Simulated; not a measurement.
# Ta: electrical resistivity against temperature

Ta, cubic, space group Im3̄m (No. 229), with a = 3.316 Å. Computed with PBE: phonons by linear response on 6 × 6 × 6 wavevectors and couplings interpolated to a 24 × 24 × 24 mesh, at the computed lattice constants.

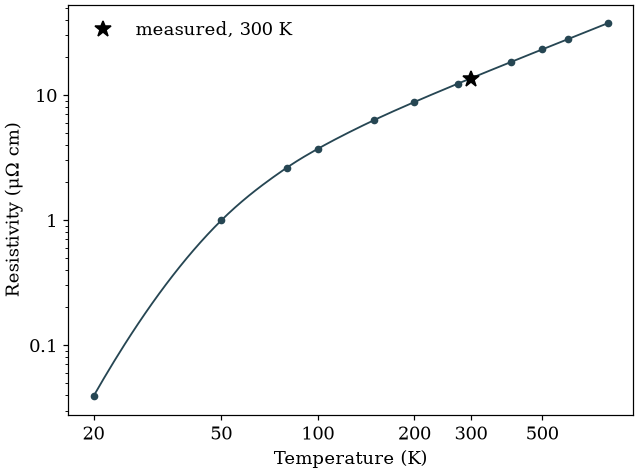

At 300 K scattering by phonons gives 13.6 μΩ cm. The measured value is 13.5 μΩ cm. Above room temperature the resistivity rises as T to the power 1.03, in proportion to T, as the number of phonons does. Between 20 and 50 K the resistivity rises as T to the power 3.5: fewer phonons are excited, and those that are scatter electrons through small angles. Impurities, defects and surfaces, which add to the resistivity of a real sample, are left out.

Spin–orbit coupling is left out; with Ta in the crystal it can change these values noticeably.

Measured cost: 11 min on 4 threads of Arm Neoverse V2, shared host (DFPT phonons and electron-phonon coupling, PBE, Ta, 1 atom, k-mesh 18×18×18, cutoff 420 eV, q-mesh 6×6×6, dense mesh 24×24×24).
